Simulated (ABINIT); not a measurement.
# CaC₂: electron bands

CaC₂ (space group I4/mmm, No. 139); a = 3.869 Å and c = 6.404 Å. The plot shows bands taken from a PBEsol calculation by ABINIT (a plane-wave cutoff of 1007 eV). Dots are the computed points. Zero is the top of the valence band.

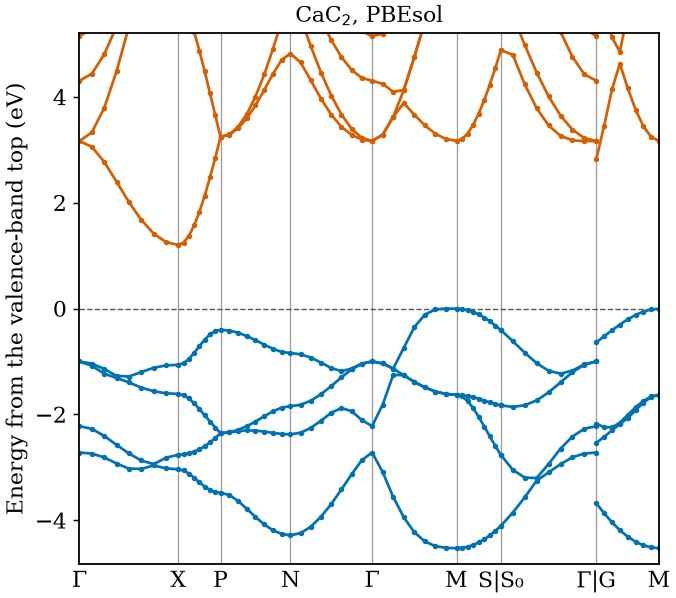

Along this path the valence-band top lies between M and Γ (about 12 % of the way from M) and the conduction-band bottom at X. That makes an indirect gap of 1.20 eV. Vertical transitions start at 2.26 eV, at X. The uppermost set of filled bands, four in number, spans 4.5 eV on these lines. Gaps from PBEsol tend to fall short of measured ones, often by a third or more. The structure is taken as given: this run doesn't tell whether it is the form that the compound takes at room conditions.

| point | highest filled (eV) | lowest empty (eV) | difference (eV) |
| --- | --- | --- | --- |
| Γ | −1.00 | 3.17 | 4.17 |
| X | −1.06 | 1.20 | 2.26 |
| P | −0.40 | 3.24 | 3.64 |
| N | −0.84 | 4.82 | 5.66 |
| M | 0.00 | 3.17 | 3.17 |
| S | −0.41 | 4.88 | 5.29 |
| S₀ | −0.41 | 4.88 | 5.29 |
| G | −0.64 | 2.82 | 3.46 |

Wall times in the study that this comes from, which may hold more runs than are used here (ABINIT, PBEsol, CaC2, 3 atoms, cutoff 37 Ha), all on 4 MPI ranks of Intel Xeon Platinum 8259CL at 2.50GHz (Skylake/Cascade Lake), shared host:

| run | k-mesh | wall time |
| --- | --- | --- |
| SCF | 8×8×8 | 50 s |
| bands | – | 53 s |

Each time is that of one step. Some steps read the files of earlier runs, which need not all be listed here.
